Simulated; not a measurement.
**Geometry relaxation, with input and output: ZnF2**

System: ZnF2 (P4₂/mnm, 6 atoms in the cell).
Method: DFT r2SCAN, scalar-relativistic, plane waves, PAW, no spin polarisation.

The structure derives from an entry of the Crystallography Open Database. It belongs to a series of runs on one base structure; here: volume × 0.97, shape and atoms relaxed. Figures and captions count atoms from 1; the log counts them from 0 in places.

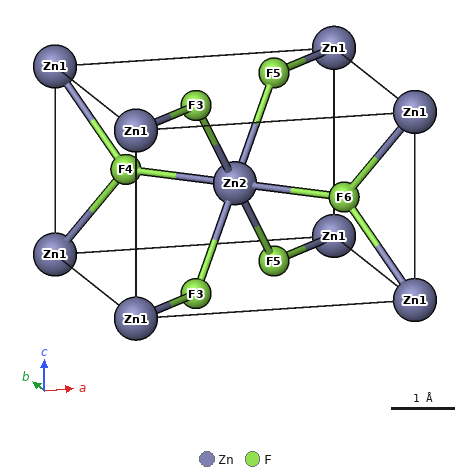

Figure 1. The input geometry (ball-and-stick view of the cell of the calculation, seen slightly off an axis; atoms are numbered from 1 in the order of the input). An atom can appear more than once, as a periodic image.

**The input**
```yaml
crystal:
  lattice:
    - [4.654570085, 0.0, 0.0]
    - [0.0, 4.654570085, 0.0]
    - [0.0, 0.0, 3.0967928023]
  atoms:
    - { symbol: Zn, position: [0.0, 0.0, 0.0] }
    - { symbol: Zn, position: [0.5, 0.5, 0.5] }
    - { symbol: F, position: [0.303224822, 0.303224822, 0.0] }
    - { symbol: F, position: [0.196775178, 0.803224822, 0.5] }
    - { symbol: F, position: [0.696775178, 0.696775178, 0.0] }
    - { symbol: F, position: [0.803224822, 0.196775178, 0.5] }
basis:
  ecutwfc: 500
kpoints:
  mp_grid: { grid: [6, 6, 8] }
hamiltonian:
  xc: r2scan
scf:
  occupations: { method: gaussian, width: 0.02 }
output:
  forces: true
  stress: true
  eigenvalues: true
relax:
  adjacent_minimum: "off"
  f_tol: 0.01
  max_steps: 30
  cell: { stress_tol: 0.1, fix: [volume] }
```

Run on 1 thread of Arm Neoverse V1, 24 GiB of memory available, shared host.

Launched with:
```bash
dft run input.yaml --threads 1 --pin off --max-ram 2560MiB --backend cpu --events-out ev --progress --plain --runs-dir out
```

**The program's output**
```
Engine: dft, aarch64-unknown-linux-gnu
Pseudopotentials: kind: paw
Pseudopotential: Zn, paw, valence charge 12, recommended cutoff 500 eV (meta_gga), Zn.paw
Pseudopotential: F, paw, valence charge 7, recommended cutoff 500 eV (meta_gga), F.paw
Functional definition: r2SCAN
  parameter k0 = 0.174
  parameter k1 = 0.065
  parameter a1 = 4.9479
  exchange = r2scan_x(k0 = k0, k1 = k1, a1 = a1)
  correlation = r2scan_c
Crystal: 6 atoms, lattice volume = 67.092 Å³
Basis set: ecut = 500 eV, 1683 PW (Γ), exchange–correlation on 144×144×96 points (64 copies of the dense FFT grid, shifted against one another)
Bands: 32, of which v1, the nominal top of the filled ones, is band 26 counted from 1 (25 counted from 0)
Symmetry: 16 space group operations
Space group: P42/mnm (ITA 136), of the structure as read, at distance tolerance 4.1e-5 Å
k-points: 50 of 288
Non-local potential: Zn, projectors of the file, l = 0: 2, l = 1: 2, l = 2: 3, l = 3: 1
Non-local potential: F, projectors of the file, l = 0: 2, l = 1: 2, l = 2: 1
PAW form: soft (Blöchl's): semilocal exchange-correlation on the pseudo side does not see the compensation charge
PAW frozen core: Zn, regenerated for the run's functional (the file was generated under x = pbe(κ = 0.804, μ = 0.2195149727645171), c = pbe(β = 0.06672455060314922))
PAW frozen core: F, regenerated for the run's functional (the file was generated under x = pbe(κ = 0.804, μ = 0.2195149727645171), c = pbe(β = 0.06672455060314922))
PAW one-centre angular grid: Zn, 590 points (default); XC on 261 of its mesh's 2673 points in the sphere
PAW one-centre angular grid: F, 302 points (default); XC on 160 Gauss nodes
Initial density: superposition of atomic densities (neutral atoms: chi_scale 0, normalization atom), corrected by the library's trained network
Initial wavefunctions: pseudopotential atomic-orbital guess
Functional: x = r2scan, c = r2scan; τ floored in thin density (d = 2e-4 eV/Å³)
SCF iter   1: F=—  HF=-9894.250824 eV  |F-HF|=—  |Δ(HF+E_count)|=         —  Δρ=1.68e-2  dr2=9.51e-2  dr2_τ=1.19e-1  ethr=1.77e-3  ⟨swp⟩=6.5  Hψ=7161  notcnv=0
preconditioner: auto → Resta (q_TF=auto, 2.615 Å⁻¹)  ε∞=4.4  [insulator: Δε(μ)=4.545 eV  Ē_g=17.751 eV  σ=0.020 eV  W_gap=1.00  n_scr=18 (ndim 8)  ℏωp=32.7 eV  f_vac=0.112  D(μ)=0.00/eV (n_scr^D=0)  ε∞_Penn≈4.4]
SCF iter   2: F=—  HF=-9894.286743 eV  |F-HF|=—  |Δ(HF+E_count)|=   3.59e-2  Δρ=4.89e-3  dr2=8.73e-3  dr2_τ=1.31e-3  ethr=1.83e-4  ⟨swp⟩=2.5  Hψ=3315  notcnv=0  defer=93
SCF iter   3: F=—  HF=-9894.285664 eV  |F-HF|=—  |Δ(HF+E_count)|=   1.08e-3  Δρ=3.78e-3  dr2=3.94e-3  dr2_τ=2.68e-4  ethr=1.68e-5  ⟨swp⟩=2.0  Hψ=2678  notcnv=0  defer=93
SCF iter   4: F=—  HF=-9894.284969 eV  |F-HF|=—  |Δ(HF+E_count)|=   6.95e-4  Δρ=5.00e-4  dr2=1.53e-4  dr2_τ=2.92e-5  ethr=7.57e-6  ⟨swp⟩=2.6  Hψ=2473  notcnv=0  defer=93
SCF iter   5: F=—  HF=-9894.284959 eV  |F-HF|=—  |Δ(HF+E_count)|=   9.65e-6  Δρ=1.86e-4  dr2=8.39e-6  dr2_τ=2.01e-6  ethr=2.93e-7  ⟨swp⟩=2.0  Hψ=2695  notcnv=0  defer=93
SCF iter   6: F=—  HF=-9894.284977 eV  |F-HF|=—  |Δ(HF+E_count)|=   1.75e-5  Δρ=3.79e-5  dr2=1.10e-6  dr2_τ=4.25e-8  ethr=1.61e-8  ⟨swp⟩=2.0  Hψ=2607  notcnv=0  defer=93
SCF iter   7: F=-9894.284977 eV  HF=-9894.284977 eV  |F-HF|=1.41e-8  |Δ(HF+E_count)|=   1.62e-7  Δρ=1.10e-5  dr2=4.40e-8  dr2_τ=5.08e-9  ethr=1.92e-10  ⟨swp⟩=7.6  Hψ=8152  notcnv=0
SCF 1 converged in 7 iterations: F = -9894.284977 eV  dr2 = 4.40e-8
  greatest PAW one-centre occupation: 0.995 electrons in one spin orbital (limit 2), on the Zn atom at site 0 (counted from 0), in its partial waves of l = 2
relax step   1: F+E_penalty+E_count = -9894.28497659 eV  Δ(F+E_penalty+E_count) = +0.000e0 eV  max|allowed force component| = 3.658e-2 eV/Å  Δτ_max = 0.0000 Å  P = +3.988 GPa  Ω = 67.092 Å³  fix = [volume]  reactions: volume +3.988 GPa  (7 SCF iters, dr2 threshold 1.00e-7 eV, accepted)
Basis set: ecut = 500 eV, 1679 PW (Γ), exchange–correlation on 144×144×96 points (64 copies of the dense FFT grid, shifted against one another)
Initial density: handed on by an earlier stage of this run
Initial wavefunctions: those handed on with the density
iter 1 solved again at ethr=8.40e-9 eV; its pass at ethr=3.10e-3 eV (dr2=4.37e-6 eV) is discarded
SCF iter   1: F=—  HF=-9894.285280 eV  |F-HF|=—  |Δ(HF+E_count)|=         —  Δρ=1.62e-4  dr2=4.06e-6  dr2_τ=1.18e-4  ethr=8.40e-9  ⟨swp⟩=3.2  Hψ=8300  notcnv=0
preconditioner: auto → Resta (q_TF=auto, 2.615 Å⁻¹)  ε∞=4.5  [insulator: Δε(μ)=4.328 eV  Ē_g=17.550 eV  σ=0.020 eV  W_gap=1.00  n_scr=18 (ndim 8)  ℏωp=32.7 eV  f_vac=0.116  D(μ)=0.00/eV (n_scr^D=0)  ε∞_Penn≈4.5]
SCF iter   2: F=—  HF=-9894.285321 eV  |F-HF|=—  |Δ(HF+E_count)|=   4.11e-5  Δρ=6.71e-5  dr2=6.94e-7  dr2_τ=2.52e-7  ethr=7.81e-9  ⟨swp⟩=2.0  Hψ=2900  notcnv=0
SCF iter   3: F=-9894.285322 eV  HF=-9894.285322 eV  |F-HF|=5.66e-9  |Δ(HF+E_count)|=   5.15e-7  Δρ=1.97e-5  dr2=9.75e-8  dr2_τ=2.20e-8  ethr=1.08e-9  ⟨swp⟩=5.1  Hψ=6803  notcnv=0
SCF 2 converged in 3 iterations: F = -9894.285322 eV  dr2 = 9.75e-8
relax step   2: F+E_penalty+E_count = -9894.28532179 eV  Δ(F+E_penalty+E_count) = -3.452e-4 eV  max|allowed force component| = 3.109e-2 eV/Å  Δτ_max = 0.0005 Å  P = +3.955 GPa  Ω = 67.092 Å³  energy of the carried Pulay correction = +4.903e-15 eV  fix = [volume]  reactions: volume +3.955 GPa  (3 SCF iters, dr2 threshold 5.59e-7 eV, accepted)
Basis set: ecut = 500 eV, 1687 PW (Γ), exchange–correlation on 144×144×96 points (64 copies of the dense FFT grid, shifted against one another)
iter 1 solved again at ethr=2.04e-7 eV; its pass at ethr=3.10e-3 eV (dr2=1.06e-4 eV) is discarded
SCF iter   1: F=—  HF=-9894.285218 eV  |F-HF|=—  |Δ(HF+E_count)|=         —  Δρ=8.26e-4  dr2=9.78e-5  dr2_τ=3.96e-3  ethr=2.04e-7  ⟨swp⟩=3.0  Hψ=8274  notcnv=0
preconditioner: auto → Resta (q_TF=auto, 2.615 Å⁻¹)  ε∞=4.5  [insulator: Δε(μ)=4.301 eV  Ē_g=17.540 eV  σ=0.020 eV  W_gap=1.00  n_scr=18 (ndim 8)  ℏωp=32.7 eV  f_vac=0.116  D(μ)=0.00/eV (n_scr^D=0)  ε∞_Penn≈4.5]
SCF iter   2: F=—  HF=-9894.286019 eV  |F-HF|=—  |Δ(HF+E_count)|=   8.02e-4  Δρ=3.35e-4  dr2=1.41e-5  dr2_τ=7.71e-6  ethr=1.88e-7  ⟨swp⟩=2.0  Hψ=3200  notcnv=0
SCF iter   3: F=—  HF=-9894.286031 eV  |F-HF|=—  |Δ(HF+E_count)|=   1.19e-5  Δρ=1.05e-4  dr2=2.37e-6  dr2_τ=6.65e-7  ethr=2.70e-8  ⟨swp⟩=2.2  Hψ=2668  notcnv=0
SCF iter   4: F=-9894.286033 eV  HF=-9894.286032 eV  |F-HF|=3.39e-7  |Δ(HF+E_count)|=   1.15e-6  Δρ=3.53e-5  dr2=2.88e-7  dr2_τ=9.10e-8  ethr=6.79e-10  ⟨swp⟩=3.0  Hψ=7120  notcnv=0
SCF 3 converged in 4 iterations: F = -9894.286033 eV  dr2 = 2.88e-7
  greatest PAW one-centre occupation: 0.994 electrons in one spin orbital (limit 2), on the Zn atom at site 1 (counted from 0), in its partial waves of l = 2
relax step   3: F+E_penalty+E_count = -9894.28603279 eV  Δ(F+E_penalty+E_count) = -7.110e-4 eV  max|allowed force component| = 3.630e-4 eV/Å  Δτ_max = 0.0036 Å  P = +3.824 GPa  Ω = 67.092 Å³  energy of the carried Pulay correction = +2.451e-17 eV  fix = [volume]  reactions: volume +3.824 GPa  (4 SCF iters, dr2 threshold 3.53e-7 eV, accepted)
Initial wavefunctions: pseudopotential atomic-orbital guess (no wavefunctions were taken with the density)
iter 1 solved again at ethr=2.18e-7 eV; its pass at ethr=3.10e-3 eV (dr2=1.13e-4 eV) is discarded
SCF iter   1: F=—  HF=-9894.286053 eV  |F-HF|=—  |Δ(HF+E_count)|=         —  Δρ=8.03e-5  dr2=3.88e-7  dr2_τ=1.78e-7  ethr=2.18e-7  ⟨swp⟩=3.0  Hψ=10829  notcnv=0
preconditioner: auto → Resta (q_TF=auto, 2.615 Å⁻¹)  ε∞=4.5  [insulator: Δε(μ)=4.303 eV  Ē_g=17.541 eV  σ=0.020 eV  W_gap=1.00  n_scr=18 (ndim 8)  ℏωp=32.7 eV  f_vac=0.116  D(μ)=0.00/eV (n_scr^D=0)  ε∞_Penn≈4.5]
SCF iter   2: F=—  HF=-9894.286063 eV  |F-HF|=—  |Δ(HF+E_count)|=   1.01e-5  Δρ=4.23e-5  dr2=1.46e-7  dr2_τ=4.80e-7  ethr=7.45e-10  ⟨swp⟩=2.0  Hψ=2837  notcnv=0
SCF iter   3: F=—  HF=-9894.286063 eV  |F-HF|=—  |Δ(HF+E_count)|=   3.33e-8  Δρ=8.61e-6  dr2=2.17e-8  dr2_τ=4.24e-9  ethr=2.81e-10  ⟨swp⟩=2.0  Hψ=2683  notcnv=0
SCF iter   4: F=—  HF=-9894.286063 eV  |F-HF|=—  |Δ(HF+E_count)|=   6.44e-9  Δρ=3.91e-6  dr2=1.78e-9  dr2_τ=4.69e-9  ethr=4.17e-11  ⟨swp⟩=2.0  Hψ=2698  notcnv=0
SCF iter   5: F=—  HF=-9894.286063 eV  |F-HF|=—  |Δ(HF+E_count)|=   1.79e-9  Δρ=1.12e-6  dr2=5.12e-10  dr2_τ=4.06e-11  ethr=3.43e-12  ⟨swp⟩=2.0  Hψ=2798  notcnv=0
SCF iter   6: F=-9894.286063 eV  HF=-9894.286063 eV  |F-HF|=9.09e-12  |Δ(HF+E_count)|=  6.73e-11  Δρ=3.34e-7  dr2=3.38e-11  dr2_τ=2.17e-11  ethr=1.00e-12  ⟨swp⟩=4.0  Hψ=5601  notcnv=0
SCF 4 converged in 6 iterations: F = -9894.286063 eV  dr2 = 3.38e-11
relax step   4: F+E_penalty+E_count = -9894.28606326 eV  Δ(F+E_penalty+E_count) = -3.047e-5 eV  max|allowed force component| = 6.292e-4 eV/Å  Δτ_max = 0.0000 Å  P = +3.823 GPa  Ω = 67.092 Å³  fix = [volume]  reactions: volume +3.823 GPa  stress off target by 1.10e-2 GPa on what of the cell is left free  SCF on the basis re-selected at this cell (its energy is not comparable with the rows above)  (6 SCF iters)
```

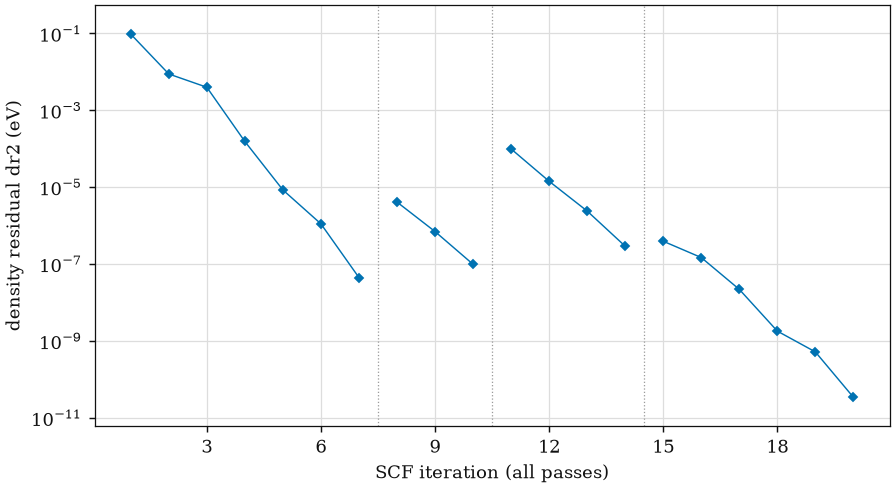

Figure 2. Convergence of the self-consistent field: density residual dr2 against the SCF iteration. The dotted lines part the SCF passes of the relaxation: geometry steps, rejected trials and re-solves on a re-selected basis. The passes take 7, 3, 4 and 6 iterations.

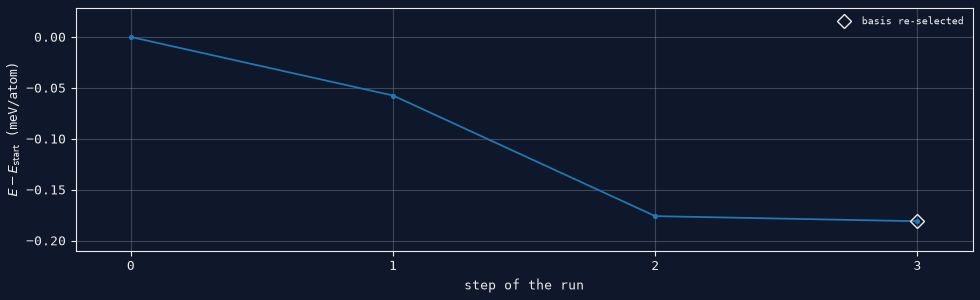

Figure 3. Progress of the relaxation, step by step (the first geometry is step 0 here and step 1 in the log). Over 2 geometry steps the energy falls by 0.2 meV per atom. The largest force component goes from 0.037 to 0.00063 eV/Å. The pressure goes from 3.99 to 3.82 GPa. The largest moves relative to the cell, 0.004 Å, are those of F3, F4, F5 and F6. Zn stays in place. Distances before and after: Zn1–F3 1.996 → 1.988 Å, Zn1–F4 2.019 → 2.025 Å. The space group stays P4_2/mnm (No. 136). A last SCF at the same geometry on a re-selected plane-wave basis shifts the energy by next to nothing (0.0 meV per atom). (Atoms are counted from 1 in the order of the input.)

```
basis re-selected at this cell: Δ(F+E_penalty+E_count) = -3.047e-5 eV, ΔP = -0.001 GPa vs the last step (what re-selecting the basis moved, of the pressure what is left beyond the Pulay correction that the steps carried, after the strain that the cell walked since its last selection, with what the two solves' SCF thresholds leave and, on support functions, any second-order correction that the steps lacked; it is no measure of the basis error at this ecutwfc). This SCF's stress stands 1.10e-2 GPa from its target on what of the cell is left free (relax.cell.stress_tol is 1.00e-1 GPa) and its largest allowed force component is 6.29e-4 eV/Å (relax.f_tol is 1.00e-2 eV/Å): within both
SCF converged after 6 iterations
Free energy (F): -9894.286063 eV
Harris-Foulkes:  -9894.286063 eV  (|F-HF|=9.09e-12)
Internal energy: -9894.286063 eV  (E = F + TS)
E sigma→0 (E₀):  -9894.286063 eV
Fermi energy:    5.932673 eV
--- Per-component energies (eV) ---
  E_band       = -122.098583
  E_kinetic    = 1094.671582
  E_local      = -5710.917121  (includes V_loc(G=0)·N_el)
  E_nonlocal   = 1550.604207
  E_hartree    = 2301.597950
  E_xc         = -560.863417
  E_vxc        = -565.548905  (∫ρ·V_xc dr)
  E_paw        = -4532.888325  (= ΣΔE_a)
  E_vpaw       = -1132.927202  (= ΣTr[D̂ρ^β])
  E_aug_tail   = 0.004007  (compensation charges beyond the density's cutoff)
  E_vtau       = 38.818790  (kinetic-family band-sum trace: ∫τ·v_τ [+ j·A + Jᵃ·Aᵃ] dr)
  E_ewald      = -4036.004141
  E_core_change = -0.490804  (= ΣΔE_core)
  E_smearing   = -0.000000  (= −TS)
  E_closure    = -0.000000  (closes the sum)
  Σ components = -9894.286063   (vs F -9894.286063, Δ=0.00e0)
--- Forces (eV/Å), atoms counted from 1 ---
  atom   1  Zn     0.00000000    -0.00000000     0.00000000
  atom   2  Zn     0.00000000    -0.00000000     0.00000000
  atom   3  F     -0.00062919    -0.00062919    -0.00000000
  atom   4  F      0.00062919    -0.00062919    -0.00000000
  atom   5  F      0.00062919     0.00062919     0.00000000
  atom   6  F     -0.00062919     0.00062919     0.00000000
  max |Σ_I F_I| component: 3.25e-19 eV/Å
--- Stress (GPa, compression-positive) ---
        3.817575      -0.000000       0.000000
       -0.000000       3.817575       0.000000
        0.000000       0.000000       3.834104
  P = ⅓ Tr σ = 3.8231 GPa (38.231 kbar)
--- Band table (eV; the first three rows and the last of 50) ---
  k-point 0: bands = ["-19.6224", "-18.8264", "-18.8264", "-18.7764", "-2.8040", "-1.9211", "-1.1066", "-1.0867", "-1.0867", "0.0328", "0.0328", "0.1548", "0.6364", "0.7173", "0.7607", "0.7607", "0.8074", "1.2541", "1.4218", "1.9138", "1.9138", "2.0057", "2.2670", "3.3351", "3.3351", "3.7811", "8.0842", "14.2465", "14.2465", "14.2729", "18.0365", "18.1348"]
  k-point 1: bands = ["-19.5702", "-18.8193", "-18.8193", "-18.7850", "-2.6786", "-1.8711", "-1.1280", "-1.1280", "-1.0062", "-0.2260", "0.1764", "0.1764", "0.4670", "0.6341", "0.6341", "0.7169", "0.8036", "1.2264", "1.5163", "1.9658", "1.9658", "1.9845", "2.1904", "3.1455", "3.1455", "3.6627", "8.6202", "14.3700", "14.6913", "14.6913", "18.0751", "18.0957"]
  k-point 2: bands = ["-19.4284", "-18.8205", "-18.8021", "-18.8021", "-2.3387", "-1.7519", "-1.1357", "-1.1357", "-0.8315", "-0.7216", "-0.1267", "0.3003", "0.3003", "0.4572", "0.4572", "0.6825", "0.7900", "1.0478", "1.8772", "1.9261", "2.0031", "2.0490", "2.0490", "2.7788", "2.7788", "3.3175", "9.9198", "14.4726", "15.8048", "15.8048", "17.6486", "18.1435"]
  k-point 49: bands = ["-19.0021", "-19.0021", "-18.8171", "-18.8171", "-2.0893", "-2.0893", "-1.3031", "-1.3031", "-0.9681", "-0.9681", "-0.5713", "-0.5713", "0.4297", "0.4297", "0.8584", "0.8584", "1.0950", "1.0950", "1.9962", "1.9962", "1.9993", "1.9993", "2.4308", "2.4308", "2.9480", "2.9480", "13.0054", "13.0054", "16.0648", "16.0648", "17.1496", "17.1496"]
--- Relaxed structure (3 steps of the walk, 3 accepted, 1 SCFs on fresh bases) ---
  F+E_penalty+E_count = -9894.28606326 eV   max|allowed force component| = 6.292e-4 eV/Å   (the final SCF, on the basis selected at the relaxed cell)
  cell:  # Å, volume = 67.0921 Å³
    - [4.6449409152625645, 1.3581441745468556e-33, 7.0044389915716e-33]
    - [1.3581441745468556e-33, 4.6449409152625645, 1.3029911116210947e-33]
    - [4.660214768953984e-33, 8.66910030838881e-34, 3.109645690076874]
  atoms:
    - { symbol: Zn, position: [-1.358774829326071e-20, -1.3587748293260655e-20, -1.2450369517242221e-36] }
    - { symbol: Zn, position: [0.5, 0.5, 0.5000000000000001] }
    - { symbol: F, position: [0.302601057910004, 0.302601057910004, 1.7700781442928028e-34] }
    - { symbol: F, position: [0.197398942089996, 0.802601057910004, 0.5000000000000001] }
    - { symbol: F, position: [0.697398942089996, 0.697398942089996, -6.544035685282171e-35] }
    - { symbol: F, position: [0.802601057910004, 0.197398942089996, 0.5000000000000001] }
```

**Trajectory as extended XYZ (Å, eV, eV/Å), 4 frames, from step=1 to step=4**
```
6
Lattice="4.6546 0.0000 0.0000 0.0000 4.6546 0.0000 0.0000 0.0000 3.0968" Properties=species:S:1:pos:R:3:forces:R:3 step=1 energy=-9894.28498 pressure_GPa=3.99
Zn    0.0000    0.0000    0.0000    0.0000   0.0000   0.0000
Zn    2.3273    2.3273    1.5484    0.0000   0.0000   0.0000
F     1.4114    1.4114    0.0000   -0.0366  -0.0366   0.0000
F     0.9159    3.7387    1.5484    0.0366  -0.0366   0.0000
F     3.2432    3.2432    0.0000    0.0366   0.0366   0.0000
F     3.7387    0.9159    1.5484   -0.0366   0.0366   0.0000
6
Lattice="4.6524 0.0000 0.0000 0.0000 4.6524 0.0000 0.0000 0.0000 3.0996" Properties=species:S:1:pos:R:3:forces:R:3 step=2 energy=-9894.28532 pressure_GPa=3.95
Zn    0.0000    0.0000    0.0000    0.0000   0.0000   0.0000
Zn    2.3262    2.3262    1.5498    0.0000   0.0000   0.0000
F     1.4104    1.4104    0.0000   -0.0311  -0.0311   0.0000
F     0.9159    3.7366    1.5498    0.0311  -0.0311   0.0000
F     3.2421    3.2421    0.0000    0.0311   0.0311   0.0000
F     3.7366    0.9159    1.5498   -0.0311   0.0311   0.0000
6
Lattice="4.6449 0.0000 0.0000 0.0000 4.6449 0.0000 0.0000 0.0000 3.1096" Properties=species:S:1:pos:R:3:forces:R:3 step=3 energy=-9894.28603 pressure_GPa=3.82
Zn    0.0000    0.0000    0.0000    0.0000   0.0000   0.0000
Zn    2.3225    2.3225    1.5548    0.0000   0.0000   0.0000
F     1.4056    1.4056    0.0000   -0.0004  -0.0004   0.0000
F     0.9169    3.7280    1.5548    0.0004  -0.0004   0.0000
F     3.2394    3.2394    0.0000    0.0004   0.0004   0.0000
F     3.7280    0.9169    1.5548   -0.0004   0.0004   0.0000
6
Lattice="4.6449 0.0000 0.0000 0.0000 4.6449 0.0000 0.0000 0.0000 3.1096" Properties=species:S:1:pos:R:3:forces:R:3 step=4 energy=-9894.28606 pressure_GPa=3.82
Zn    0.0000    0.0000    0.0000    0.0000   0.0000   0.0000
Zn    2.3225    2.3225    1.5548    0.0000   0.0000   0.0000
F     1.4056    1.4056    0.0000   -0.0006  -0.0006   0.0000
F     0.9169    3.7280    1.5548    0.0006  -0.0006   0.0000
F     3.2394    3.2394    0.0000    0.0006   0.0006   0.0000
F     3.7280    0.9169    1.5548   -0.0006   0.0006   0.0000
```

**Results in brief**

- outcome: converged
- space group (tolerance 0.01 Å): P4₂/mnm (136)
- electrons treated: 52
- free energy: −9894.2861 eV
- Fermi energy: 5.933 eV
- gap on the k-point mesh: 4.30 eV
- pressure: 3.82 GPa
- final volume: 67.09 Å³
- largest force (length of the vector) at the end: 0.001 eV/Å
- final cell: a = 4.645 Å, b = 4.645 Å, c = 3.110 Å, α = 90.00°, β = 90.00°, γ = 90.00°
- wall time: 56 s
- peak memory: 0.53 GiB
